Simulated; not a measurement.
# SiC: electron bands by LDA and HSE06

Moissanite 3C (SiC) in the cubic space group F4̄3m; a = 4.358 Å. The same cell and path were run with LDA and HSE06. Each set has its zero at its own valence-band top.

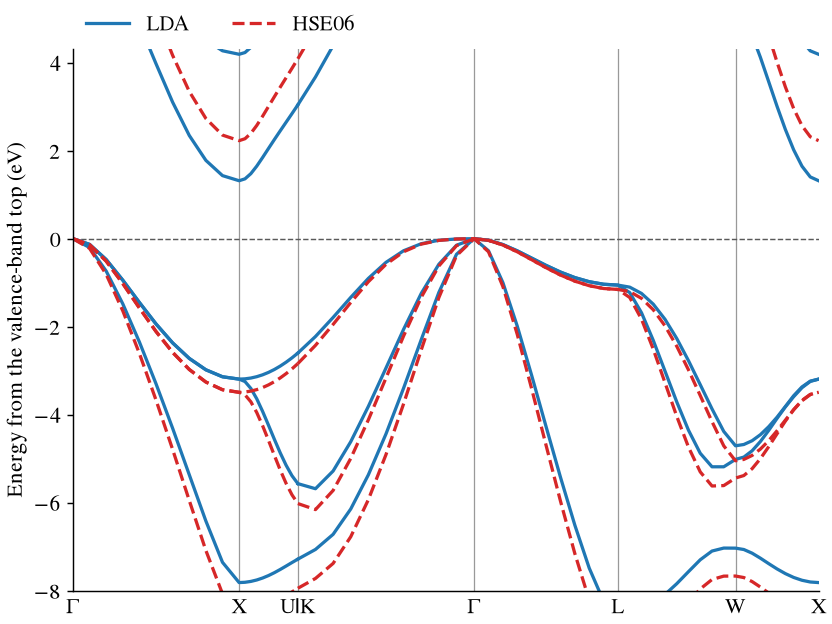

| functional | gap on the path (eV) | smallest vertical gap (eV) | valence top | conduction bottom |
| --- | --- | --- | --- | --- |
| LDA | 1.32 | 4.51 | Γ | X |
| HSE06 | 2.23 | 5.72 | Γ | X |

HSE06 gives the widest gap on this path, 2.23 eV, and LDA the narrowest, 1.32 eV: 0.91 eV apart. Both band edges stay at the same points.

Unless a measurement is named, the values are calculated.

What the underlying runs cost (SCF and bands, SiC, 2 atoms, cutoff 420 eV), all on 12 threads of Arm Neoverse V2, shared host:

| level | k-mesh | wall time |
| --- | --- | --- |
| LDA | 10×10×10 | 0.98 s |
| HSE06 | 6×6×6 | 24 s |
